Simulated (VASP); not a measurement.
# ZnCu2SnSe4: molecular dynamics, part 3 of 3

What do the atoms of ZnCu2SnSe4 do when heated? The start is a computed cell from the Materials Project.

VASP 6.6.1; r2SCAN, no spin polarisation; plane waves and PAW (Sn, Se, Zn, Cu).

So far. Step 2 (Relax the host): The run ended after 5 ionic steps, 0.052 eV below its first step, once forces and stress met EDIFFG = -0.02.

## (3) Molecular dynamics (continued)

The trajectory, sampled:

```
time (fs)  T (K)  potential (meV/atom)  conserved (meV/atom)
      2.0    600                   0.0                  0.00
     22.0    438                  20.3                  0.00
     42.0    244                  44.4                 -0.04
     62.0    288                  39.0                  0.04
     82.0    334                  33.2                 -0.01
    102.0    226                  46.6                 -0.14
    122.0    120                  59.8                 -0.30
    142.0    169                  53.4                 -0.47
    160.0    234                  45.3                 -0.56
    180.0    247                  43.5                 -0.58
    200.0    281                  39.3                 -0.59
    220.0    342                  31.6                 -0.61
    240.0    367                  28.7                 -0.45
    260.0    346                  31.5                 -0.27
    280.0    347                  31.4                 -0.28
    300.0    346                  31.3                 -0.41
```

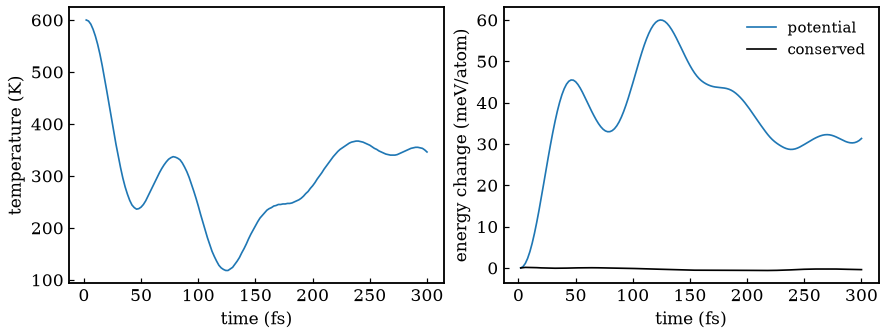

Temperature and energies against time.

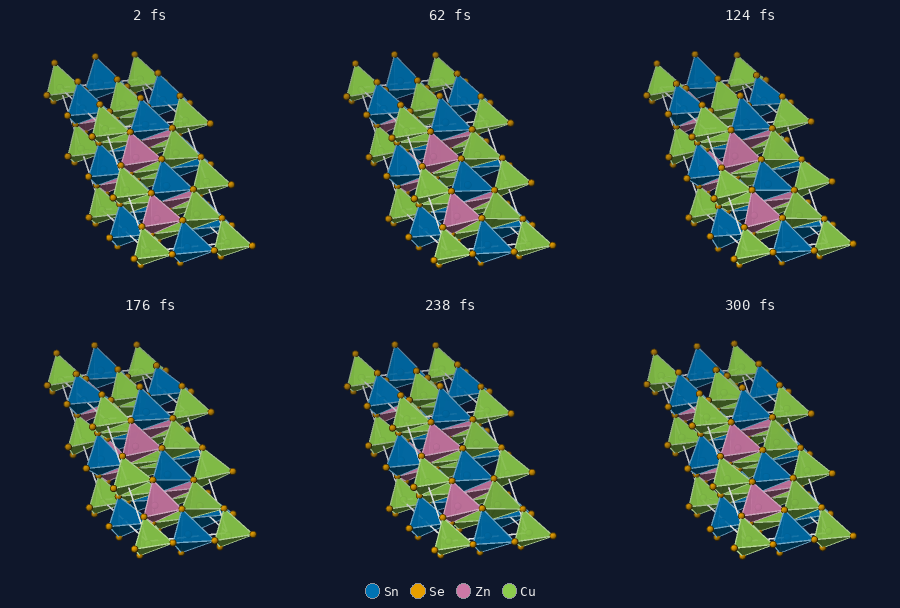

6 frames of the run.

Mean square displacement at the end: Sn 0.027 Å², Se 0.022 Å², Zn 0.037 Å², Cu 0.040 Å².

Positions (Å) and forces (eV/Å) at 300.0 fs:

```xyz
32
Lattice="0.000 0.000 11.352 5.700 -5.700 0.000 5.700 5.700 -11.352" Properties=species:S:1:pos:R:3:forces:R:3 pbc="T T T"
Sn   11.177    0.014   -5.731    0.840   -0.192    0.323
Sn    8.378   -2.834    0.021   -0.061   -0.079    0.071
Sn    2.850   -2.833    0.031    0.261   -0.058    0.023
Sn    5.635   -0.109    5.594    0.152    0.031    0.165
Se    4.267    1.372    1.398   -0.169    0.413    0.695
Se    1.494   -1.389    7.033    0.101   -0.073    0.101
Se    7.245   -1.432   -4.228   -0.195   -0.415   -0.164
Se    4.393   -4.357    1.397   -0.170   -0.432    0.323
Se    9.879    1.436   -4.067   -0.092    0.486   -0.133
Se    6.889   -1.381    1.545    0.696    0.502   -0.321
Se    1.422   -1.368    1.555   -0.348    0.063   -0.071
Se    4.372    1.507   -4.262   -0.184    0.072    0.493
Se    7.058   -4.326   -1.625    0.160   -0.004    0.180
Se    9.794   -1.536   -7.215    0.761   -0.308   -0.253
Se    4.077   -1.487    4.084    0.102    0.093    0.308
Se    7.002    1.464   -1.413    0.345   -0.288   -0.574
Se    1.515    1.445    4.365   -0.352    0.258   -0.480
Se    4.405    4.211   -1.318   -0.176    0.471   -0.364
Se    4.502   -1.426   -1.374   -0.637    0.170   -0.602
Se    7.222    1.372   -7.078    0.400    0.176   -0.234
Zn    5.661   -2.916    2.954    0.236   -0.380   -0.179
Zn    8.567   -0.161   -2.681   -0.047    0.529    0.359
Zn    3.037   -0.021   -2.825   -0.171   -0.042   -0.054
Zn    5.805    2.676    2.872   -0.427    0.520   -0.312
Cu    0.208    0.017   -0.047   -0.215   -0.050    0.068
Cu    2.985    2.909   -5.623   -0.371   -0.289    0.194
Cu    3.019   -2.854    5.670   -0.326   -0.163    0.262
Cu    5.568    0.180   -0.052    0.470   -0.293    0.048
Cu    2.814    0.149    2.760   -0.148   -0.111    0.277
Cu    5.789    3.075   -2.904   -0.049   -0.314    0.033
Cu    5.692   -2.656   -2.994    0.083   -0.522    0.092
Cu    8.650   -0.026   -8.516   -0.374    0.184   -0.448
```

Numbers from this step:

* electronic cycles: 611
* electrons: 248
* mean temperature over the second half: 312.4 K
* mean potential energy over the second half: -14.48 eV/atom
* drift of conserved energy: 2.443 meV/atom/ps

The pair distribution g(r) has structure finer than the step of the table below, so its rows give means over 0.5 Å, whole bins alone (the curve runs from 0.0429 to 5.96 Å). Peaks (Å: height): Se-Se 3.99: 6.15, 5.79: 1.52; Se-Cu 2.44: 10.6, 4.67: 4.15; Se-Sn 2.61: 14.0, 4.67: 5.29; Cu-Cu 4.07: 4.01, 5.70: 1.99; Cu-Sn 4.07: 9.99, 5.70: 1.61.

Second half of the stage. Pair distribution g(r) against r; means over each step:

```csv
r (Å),Se-Se,Se-Cu,Se-Sn,Cu-Cu,Cu-Sn,Sn-Sn
1.5,0,0,0,0,0,0
2.0,0,0.146,0,0,0,0
2.5,0,4.84,4.30,0,0,0
3.0,0,0.00769,0.0877,0,0,0
3.5,0.330,0,0,0.191,0.532,0
4.0,4.47,0.0579,0.0198,3.07,5.97,0
4.5,0.646,2.02,2.85,0.370,0.736,0
5.0,0.00424,1.81,1.17,0.0516,0,0.0782
5.5,0.849,0.0467,0.00834,1.05,0.644,2.09
```

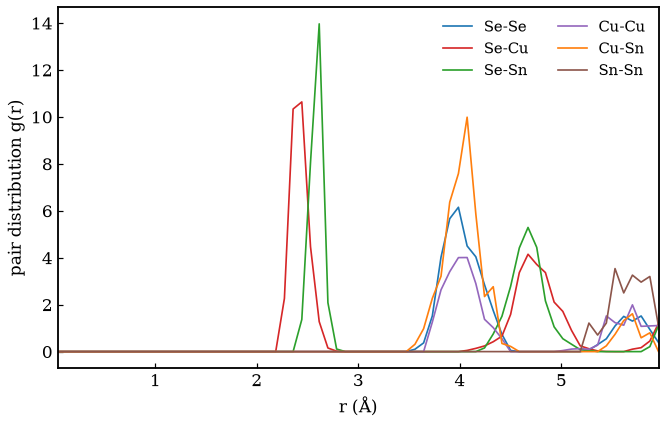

Pair distribution g(r), plotted against r.

Beyond half the shortest lattice vector, 4.0 Å, g(r) counts periodic images.

From every step, with the plain mean of all displacements taken off; figures from the saved frames alone differ a little. The mean square displacement by time:

| time (fs) | Sn (Å²) | Se (Å²) | Zn (Å²) | Cu (Å²) |
| --- | --- | --- | --- | --- |
| 25 | 0.00945 | 0.00845 | 0.0129 | 0.0121 |
| 50 | 0.0239 | 0.0212 | 0.0324 | 0.0388 |
| 75 | 0.0312 | 0.0304 | 0.0553 | 0.0679 |
| 100 | 0.0366 | 0.0424 | 0.0854 | 0.0966 |
| 125 | 0.0422 | 0.0516 | 0.102 | 0.113 |
| 150 | 0.0478 | 0.0508 | 0.0909 | 0.112 |
| 175 | 0.0530 | 0.0446 | 0.0649 | 0.0994 |
| 200 | 0.0484 | 0.0373 | 0.0442 | 0.0788 |
| 225 | 0.0378 | 0.0308 | 0.0335 | 0.0545 |
| 250 | 0.0327 | 0.0258 | 0.0323 | 0.0377 |
| 275 | 0.0309 | 0.0226 | 0.0345 | 0.0334 |

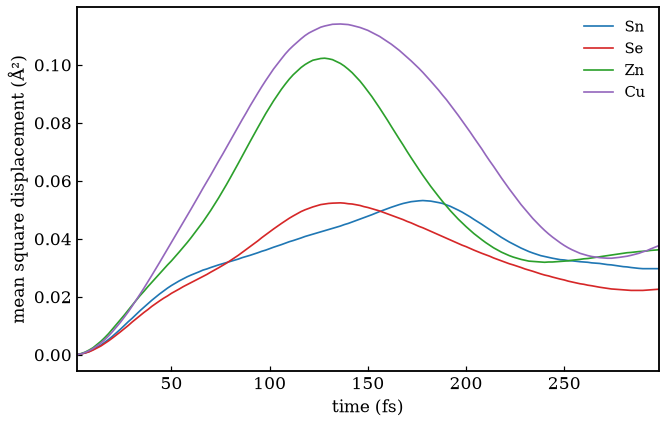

Mean square displacement against time.

## (4) Results

| Quantity | Value |
| --- | --- |
| stage 1 (nve, 600 to 600 K) | mean temperature over the second half 312 K |

What this shows: Over the second half of the last stage the temperature averages 312 K (started at 600 K, with no thermostat). The stage lasts 298 fs, and over its second half the mean square displacements average 0.041 Å² for Sn, 0.033 Å² for Se, 0.046 Å² for Zn and 0.064 Å² for Cu. In the last stage all atoms vibrate about fixed places. The run is short and the cell small, so averages carry sampling noise and a crystal can overheat past its melting point. Pair distances beyond half the cell's width count periodic images.

Wall times of the underlying runs (VASP, r2SCAN, ZnCu2SnSe4), all on 4 MPI ranks of Intel Xeon 6975P-C (Granite Rapids), shared host:

| run | atoms | k-mesh | cutoff | wall time |
| --- | --- | --- | --- | --- |
| cell relaxation | 8 | 5×5×5 | 390 eV | 5.8 min |
| dynamics of 150 steps | 32 | 2×2×2 | 260 eV | 1.7 h |

[Lines on the potential files, build, host, timing and source positions are cut from VASP's logs without a mark.]

[Logs are printed without paths, hosts, clocks, repeated set-up lines and the standing remarks that a program may print on its own settings, such as how far it seeks lower states.]

[Hosts, paths, dates, database ids (printed as entryN), source tags and the programs' standing remarks are cut or masked in the printed files.]

[Runs that stopped without an error message from VASP are left out.]
